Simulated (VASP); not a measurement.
# Core-hole spectrum of BP, part 3 of 5

Wanted: the near-edge structure of BP. The cell has space group F-43m. The start is a cell from a database of measured crystal structures.

VASP 6.6.1, plane waves and PAW; the level of theory is named at each step.

So far: Set-up; Supercell without a hole.

### Step 3. K edge, Wyckoff site P c, full hole

This step: supercell core-hole method, LDA, full hole; plane waves and PAW (P, P, B) (VASP 6.6.1).

One core electron is taken from the first atom, which POSCAR lists as a species of its own, and NELECT stays that of the neutral valence shell, so the cell is charged against a background. NBANDS covers the range above the edge. The first density still holds the charge taken from the core, which is what the BRMIX lines of the log report.

File INCAR:

```
SYSTEM = BP
PREC = Accurate
ENCUT = 400
EDIFF = 1E-06
NELM = 100
ISMEAR = 0
SIGMA = 0.05
LREAL = Auto
ALGO = Normal
GGA = CA
LWAVE = .FALSE.
LCHARG = .FALSE.
ICORELEVEL = 2
CLNT = 1
CLN = 1
CLL = 0
CLZ = 1
CH_LSPEC = .TRUE.
CH_NEDOS = 1500
CH_SIGMA = 1
NBANDS = 472
NELECT = 216
```

File POSCAR:

```
BP
1.0
    0.0000000000      6.8070000000      6.8070000000
    6.8070000000      0.0000000000      6.8070000000
    6.8070000000      6.8070000000      0.0000000000
P P B
1 26 27
Direct
    0.2500000000      0.2500000000      0.2500000000
    0.2500000000      0.2500000000      0.5833333333
    0.2500000000      0.2500000000      0.9166666667
    0.2500000000      0.5833333333      0.2500000000
    0.2500000000      0.5833333333      0.5833333333
    0.2500000000      0.5833333333      0.9166666667
    0.2500000000      0.9166666667      0.2500000000
    0.2500000000      0.9166666667      0.5833333333
    0.2500000000      0.9166666667      0.9166666667
    0.5833333333      0.2500000000      0.2500000000
    0.5833333333      0.2500000000      0.5833333333
    0.5833333333      0.2500000000      0.9166666667
    0.5833333333      0.5833333333      0.2500000000
    0.5833333333      0.5833333333      0.5833333333
    0.5833333333      0.5833333333      0.9166666667
    0.5833333333      0.9166666667      0.2500000000
    0.5833333333      0.9166666667      0.5833333333
    0.5833333333      0.9166666667      0.9166666667
    0.9166666667      0.2500000000      0.2500000000
    0.9166666667      0.2500000000      0.5833333333
    0.9166666667      0.2500000000      0.9166666667
    0.9166666667      0.5833333333      0.2500000000
    0.9166666667      0.5833333333      0.5833333333
    0.9166666667      0.5833333333      0.9166666667
    0.9166666667      0.9166666667      0.2500000000
    0.9166666667      0.9166666667      0.5833333333
    0.9166666667      0.9166666667      0.9166666667
    0.0000000000      0.0000000000      0.0000000000
    0.0000000000      0.0000000000      0.3333333333
    0.0000000000      0.0000000000      0.6666666667
    0.0000000000      0.3333333333      0.0000000000
    0.0000000000      0.3333333333      0.3333333333
    0.0000000000      0.3333333333      0.6666666667
    0.0000000000      0.6666666667      0.0000000000
    0.0000000000      0.6666666667      0.3333333333
    0.0000000000      0.6666666667      0.6666666667
    0.3333333333      0.0000000000      0.0000000000
    0.3333333333      0.0000000000      0.3333333333
    0.3333333333      0.0000000000      0.6666666667
    0.3333333333      0.3333333333      0.0000000000
    0.3333333333      0.3333333333      0.3333333333
    0.3333333333      0.3333333333      0.6666666667
    0.3333333333      0.6666666667      0.0000000000
    0.3333333333      0.6666666667      0.3333333333
    0.3333333333      0.6666666667      0.6666666667
    0.6666666667      0.0000000000      0.0000000000
    0.6666666667      0.0000000000      0.3333333333
    0.6666666667      0.0000000000      0.6666666667
    0.6666666667      0.3333333333      0.0000000000
    0.6666666667      0.3333333333      0.3333333333
    0.6666666667      0.3333333333      0.6666666667
    0.6666666667      0.6666666667      0.0000000000
    0.6666666667      0.6666666667      0.3333333333
    0.6666666667      0.6666666667      0.6666666667
```

File KPOINTS:

```
Automatic mesh
0
Gamma
3 3 3
0 0 0
```

The projector-augmented-wave data sets are P, P and B (PBE family, release 64).

Launch:

```console
$ mpirun -np 8 vasp_std
```

The log of the run:

```text
[banner, memory and clock lines left out]
running    8 mpi-ranks, on    1 nodes
 distrk:  each k-point on    8 cores,    1 groups
 distr:  one band on    1 cores,    8 groups

 POSCAR found type information on POSCAR P P B
 POSCAR found :  3 types and      54 ions
 [... a notice as in an earlier step ...]

 [... a notice as in an earlier step ...]

 LDA part: xc-table for (Slater(with rela. corr.)+CA(PZ))
 , standard interpolation
 POSCAR, INCAR and KPOINTS ok, starting setup
 FFT: planning ... GRIDC
 FFT: planning ... GRID_SOFT
 FFT: planning ... GRID
 WAVECAR not read
 entering main loop
       N       E                     dE             d eps       ncg     rms          rms(c)
DAV:   1     0.502690894017E+03    0.50269E+03   -0.62849E+04  3776   0.331E+02
DAV:   2    -0.345910663434E+03   -0.84860E+03   -0.79338E+03  4536   0.102E+02
DAV:   3    -0.383096906409E+03   -0.37186E+02   -0.36511E+02  4448   0.187E+01
DAV:   4    -0.383310550663E+03   -0.21364E+00   -0.21356E+00  4512   0.139E+00
DAV:   5    -0.383311412130E+03   -0.86147E-03   -0.86144E-03  4472   0.930E-02BRMIX: very serious problems
 the old and the new charge density differ
 old charge density:   217.00000 new  216.00000
    0.149E+02
DAV:   6    -0.361818665390E+03    0.21493E+02   -0.37773E+00  4352   0.386E+00    0.322E+01
DAV:   7    -0.358854928027E+03    0.29637E+01   -0.51085E+00  4432   0.193E+00    0.105E+01
DAV:   8    -0.358335789801E+03    0.51914E+00   -0.44350E-01  4336   0.772E-01    0.580E+00
DAV:   9    -0.358330437890E+03    0.53519E-02   -0.63638E-02  4352   0.236E-01    0.166E+00
DAV:  10    -0.358328161840E+03    0.22760E-02   -0.53238E-03  4440   0.863E-02    0.555E-01
DAV:  11    -0.358327864477E+03    0.29736E-03   -0.23031E-03  4248   0.392E-02    0.781E-01
DAV:  12    -0.358327888920E+03   -0.24443E-04   -0.81300E-05  4472   0.801E-03    0.198E-01
DAV:  13    -0.358327875990E+03    0.12930E-04   -0.79494E-06  4232   0.290E-03    0.190E-01
DAV:  14    -0.358327876314E+03   -0.32403E-06   -0.34967E-06  4432   0.174E-03
   1 F= -.35832788E+03 E0= -.35832788E+03  d E =-.227511E-24
 Starting Core_Hole_Spec
 Ending Core_Hole_Spec
```

Elapsed: 5.1 min, on 8 MPI ranks of AMD EPYC 7R43, shared host; peak memory 1.6 GiB.

Parts of OUTCAR (step 3):

```text
NELECT = 216

 ion  position               nearest neighbor table
   1  0.250  0.250  0.250-  41 1.97  38 1.97  40 1.97  32 1.97
   2  0.250  0.250  0.583-  33 1.97  39 1.97  41 1.97  42 1.97
   3  0.250  0.250  0.917-  40 1.97  37 1.97  31 1.97  42 1.97
   4  0.250  0.583  0.250-  35 1.97  41 1.97  43 1.97  44 1.97
   5  0.250  0.583  0.583-  36 1.97  42 1.97  44 1.97  45 1.97
   6  0.250  0.583  0.917-  34 1.97  40 1.97  43 1.97  45 1.97
   7  0.250  0.917  0.250-  38 1.97  37 1.97  29 1.97  44 1.97
   8  0.250  0.917  0.583-  30 1.97  38 1.97  39 1.97  45 1.97
   9  0.250  0.917  0.917-  37 1.97  28 1.97  39 1.97  43 1.97
  10  0.583  0.250  0.250-  41 1.97  47 1.97  49 1.97  50 1.97
  11  0.583  0.250  0.583-  48 1.97  42 1.97  50 1.97  51 1.97
  12  0.583  0.250  0.917-  40 1.97  46 1.97  49 1.97  51 1.97
  13  0.583  0.583  0.250-  52 1.97  50 1.97  44 1.97  53 1.97
  14  0.583  0.583  0.583-  45 1.97  51 1.97  53 1.97  54 1.97
  15  0.583  0.583  0.917-  54 1.97  49 1.97  43 1.97  52 1.97
  16  0.583  0.917  0.250-  38 1.97  46 1.97  47 1.97  53 1.97
  17  0.583  0.917  0.583-  54 1.97  47 1.97  39 1.97  48 1.97
  18  0.583  0.917  0.917-  37 1.97  46 1.97  48 1.97  52 1.97
  19  0.917  0.250  0.250-  32 1.97  31 1.97  29 1.97  50 1.97
  20  0.917  0.250  0.583-  30 1.97  32 1.97  33 1.97  51 1.97
  21  0.917  0.250  0.917-  31 1.97  28 1.97  33 1.97  49 1.97
  22  0.917  0.583  0.250-  32 1.97  34 1.97  35 1.97  53 1.97
  23  0.917  0.583  0.583-  54 1.97  35 1.97  33 1.97  36 1.97
  24  0.917  0.583  0.917-  31 1.97  34 1.97  36 1.97  52 1.97
  25  0.917  0.917  0.250-  29 1.97  28 1.97  35 1.97  47 1.97
  26  0.917  0.917  0.583-  29 1.97  30 1.97  36 1.97  48 1.97
  27  0.917  0.917  0.917-  28 1.97  30 1.97  34 1.97  46 1.97
  28  0.000  0.000  0.000-  27 1.97  21 1.97  25 1.97   9 1.97
  29  0.000  0.000  0.333-  25 1.97  19 1.97   7 1.97  26 1.97
  30  0.000  0.000  0.667-   8 1.97  20 1.97  26 1.97  27 1.97
  31  0.000  0.333  0.000-  21 1.97  19 1.97   3 1.97  24 1.97
  32  0.000  0.333  0.333-  19 1.97   1 1.97  20 1.97  22 1.97
  33  0.000  0.333  0.667-   2 1.97  20 1.97  21 1.97  23 1.97
  34  0.000  0.667  0.000-   6 1.97  22 1.97  24 1.97  27 1.97
  35  0.000  0.667  0.333-   4 1.97  22 1.97  23 1.97  25 1.97
  36  0.000  0.667  0.667-   5 1.97  24 1.97  26 1.97  23 1.97
  37  0.333  0.000  0.000-   9 1.97   7 1.97   3 1.97  18 1.97
  38  0.333  0.000  0.333-   7 1.97   1 1.97   8 1.97  16 1.97
  39  0.333  0.000  0.667-   2 1.97   8 1.97   9 1.97  17 1.97
[...]
53  0.667  0.667  0.333-  14 1.97  16 1.97  22 1.97  13 1.97
  54  0.667  0.667  0.667-  15 1.97  17 1.97  23 1.97  14 1.97

The static configuration has the point symmetry T_d .

 Found      4 irreducible k-points:

   k-points           NKPTS =      4   k-points in BZ     NKDIM =      4   number of bands    NBANDS=    472

 the core state eigenenergies are
   1-  1s  -2260.3776  2s   -199.2224  2p   -154.6054
   2-  1s  -2070.6059  2s   -160.9169  2p   -111.3746
   3-  1s  -2070.6059  2s   -160.9169  2p   -111.3746
   4-  1s  -2070.6059  2s   -160.9169  2p   -111.3746
   5-  1s  -2070.4540  2s   -160.7625  2p   -111.2204
   6-  1s  -2070.6059  2s   -160.9169  2p   -111.3746
   7-  1s  -2070.6059  2s   -160.9169  2p   -111.3746
   8-  1s  -2070.6059  2s   -160.9169  2p   -111.3746
   9-  1s  -2070.4506  2s   -160.7547  2p   -111.2130
  10-  1s  -2070.6059  2s   -160.9169  2p   -111.3746
  11-  1s  -2070.4540  2s   -160.7625  2p   -111.2204
  12-  1s  -2070.6059  2s   -160.9169  2p   -111.3746
  13-  1s  -2070.4540  2s   -160.7625  2p   -111.2204
  14-  1s  -2070.4540  2s   -160.7625  2p   -111.2204
  15-  1s  -2070.3961  2s   -160.7031  2p   -111.1612
  16-  1s  -2070.6059  2s   -160.9169  2p   -111.3746
  17-  1s  -2070.3961  2s   -160.7031  2p   -111.1612
  18-  1s  -2070.3961  2s   -160.7031  2p   -111.1612
  19-  1s  -2070.6059  2s   -160.9169  2p   -111.3746
  20-  1s  -2070.6059  2s   -160.9169  2p   -111.3746
  21-  1s  -2070.4506  2s   -160.7547  2p   -111.2130
  22-  1s  -2070.6059  2s   -160.9169  2p   -111.3746
  23-  1s  -2070.3961  2s   -160.7031  2p   -111.1612
  24-  1s  -2070.3961  2s   -160.7031  2p   -111.1612
  25-  1s  -2070.4506  2s   -160.7547  2p   -111.2130
  26-  1s  -2070.3961  2s   -160.7031  2p   -111.1612
  27-  1s  -2070.4506  2s   -160.7547  2p   -111.2130
  28-  1s   -165.3971
  29-  1s   -165.4821
  30-  1s   -165.4821
  31-  1s   -165.4821
  32-  1s   -166.4924
  33-  1s   -165.4821
  34-  1s   -165.4821
  35-  1s   -165.4821
  36-  1s   -165.4001
  37-  1s   -165.4821
  38-  1s   -166.4924
  39-  1s   -165.4821
[...]
53-  1s   -165.6046
  54-  1s   -165.4001

 E-fermi :   7.5860

 k-point     1 :       0.0000    0.0000    0.0000
  band No.  band energies     occupation
    ...
    104       5.8532      2.00000
    105       5.8532      2.00000
    106       7.2290      2.00000
    107       7.2290      2.00000
    108       7.2290      2.00000
    109       8.3647      0.00000
    110       8.5264      0.00000
    111       8.5264      0.00000
    112       8.5264      0.00000
    113       8.6136      0.00000
    ...

 k-point     2 :       0.3333    0.0000    0.0000
  band No.  band energies     occupation
    ...
    104       5.7285      2.00000
    105       6.2511      2.00000
    106       6.2511      2.00000
    107       6.8828      2.00000
    108       6.8828      2.00000
    109       8.7784      0.00000
    110       8.9080      0.00000
    111       8.9080      0.00000
    112       9.1447      0.00000
    113       9.2792      0.00000
    ...

  Total      -29.6129757    -29.6129757    -29.6129757     -0.0000000     -0.0000000      0.0000000
  in kB      -75.2134284    -75.2134284    -75.2134284     -0.0000000     -0.0000000      0.0000000
  external PRESSURE =     -75.2134284 kB  Pullay stress =       0.0000000 kB

 POSITION                                       TOTAL-FORCE (eV/Angst)
 -----------------------------------------------------------------------------------
      3.40350      3.40350      3.40350        -0.000000     -0.000000     -0.000000
      5.67250      5.67250      3.40350         0.017752      0.017752     -0.366752
      7.94150      7.94150      3.40350        -0.017752     -0.017752     -0.366752
      5.67250      3.40350      5.67250         0.017752     -0.366752      0.017752
      7.94150      5.67250      5.67250         0.049816     -0.049816     -0.049816
     10.21050      7.94150      5.67250         0.366752     -0.017752      0.017752
      7.94150      3.40350      7.94150        -0.017752     -0.366752     -0.017752
     10.21050      5.67250      7.94150         0.366752      0.017752     -0.017752
     12.47950      7.94150      7.94150         0.051619     -0.051619     -0.051619
      3.40350      5.67250      5.67250        -0.366752      0.017752      0.017752
      5.67250      7.94150      5.67250        -0.049816      0.049816     -0.049816
      7.94150     10.21050      5.67250        -0.017752      0.366752      0.017752
      5.67250      5.67250      7.94150        -0.049816     -0.049816      0.049816
      7.94150      7.94150      7.94150         0.049816      0.049816      0.049816
     10.21050     10.21050      7.94150        -0.000000     -0.000000      0.039405
      7.94150      5.67250     10.21050        -0.017752      0.017752      0.366752
     10.21050      7.94150     10.21050        -0.000000      0.039405     -0.000000
     12.47950     10.21050     10.21050        -0.039405     -0.000000     -0.000000
      3.40350      7.94150      7.94150        -0.366752     -0.017752     -0.017752
      5.67250     10.21050      7.94150         0.017752      0.366752     -0.017752
      7.94150     12.47950      7.94150        -0.051619      0.051619     -0.051619
      5.67250      7.94150     10.21050         0.017752     -0.017752      0.366752
      7.94150     10.21050     10.21050         0.039405     -0.000000     -0.000000
     10.21050     12.47950     10.21050        -0.000000     -0.039405     -0.000000
      7.94150      7.94150     12.47950        -0.051619     -0.051619      0.051619
     10.21050     10.21050     12.47950        -0.000000     -0.000000     -0.039405
     12.47950     12.47950     12.47950         0.051619      0.051619      0.051619
      0.00000      0.00000      0.00000        -0.000000     -0.000000     -0.000000
      2.26900      2.26900      0.00000         0.057992      0.057992     -0.033756
      4.53800      4.53800      0.00000        -0.057992     -0.057992     -0.033756
      2.26900      0.00000      2.26900         0.057992     -0.033756      0.057992
      4.53800      2.26900      2.26900         0.058331     -0.058331     -0.058331
      6.80700      4.53800      2.26900         0.033756     -0.057992      0.057992
      4.53800      0.00000      4.53800        -0.057992     -0.033756     -0.057992
      6.80700      2.26900      4.53800         0.033756      0.057992     -0.057992
      9.07600      4.53800      4.53800        -0.008046      0.008046      0.008046
      0.00000      2.26900      2.26900        -0.033756      0.057992      0.057992
      2.26900      4.53800      2.26900        -0.058331      0.058331     -0.058331
[...]
-----------------------------------------------------------------------------------
    total drift:                               -0.000000     -0.000000     -0.000000

  FREE ENERGIE OF THE ION-ELECTRON SYSTEM (eV)
  ---------------------------------------------------
  free  energy   TOTEN  =      -358.3278763140 eV

  energy  without entropy=     -358.3278763140  energy(sigma->0) =     -358.32787631

[... 6 parts as in an earlier step ...]

[... 2 further parts left out ...]
```

Numbers from this step:

```yaml
free_energy_toten: -358.3279 eV
fermi_energy: 7.586 eV
```

The imaginary dielectric function times 10^5, xx has structure finer than the step of the table below, so its rows give means over 2.5 eV, whole bins alone (the curve runs from 2087 to 2131 eV). Peaks (eV: height): 2095.54: 0.518, 2107.68: 0.439.

Smoothed further by a Gaussian, to a width of roughly 2 to 2.4 eV in all; heights scale with one over the cell volume; the energy axis is the program's own, and the fall at its high end is where NBANDS ends. Table of imaginary dielectric function times 10^5, xx by photon energy; means over each step:

```tsv
photon energy (eV)	imaginary dielectric function times 10^5, xx
2090.0	0.00504
2092.5	0.134
2095.0	0.466
2097.5	0.363
2100.0	0.264
2102.5	0.185
2105.0	0.218
2107.5	0.389
2110.0	0.183
2112.5	0.122
2115.0	0.121
2117.5	0.122
2120.0	0.0977
2122.5	0.0175
2125.0	1.3e-4
2127.5	0
```

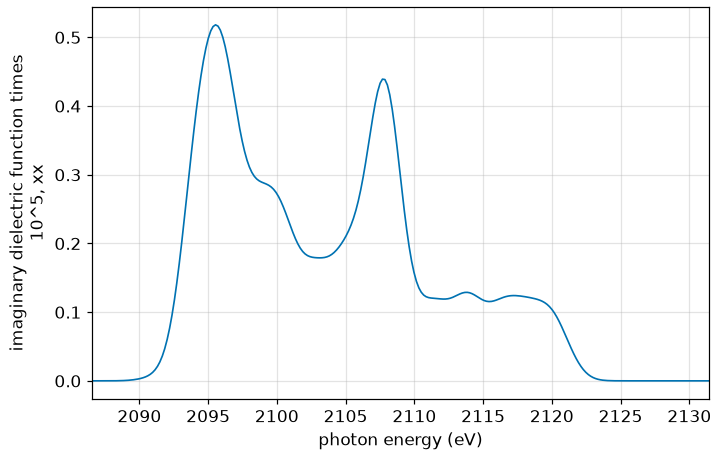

Imaginary dielectric function times 10^5, xx, plotted against photon energy.

The smoothed xx curve reaches a tenth of its top at about 2092 eV.

[end of part 3 of 5]

[Lines on the potential files, build, host, timing and source positions are cut from VASP's logs without a mark.]

[Logs are printed without paths, hosts, clocks, repeated set-up lines and the standing remarks that a program may print on its own settings, such as how far it seeks lower states.]

[Hosts, paths, dates, database ids (printed as entryN), source tags and the programs' standing remarks are cut or masked in the printed files.]
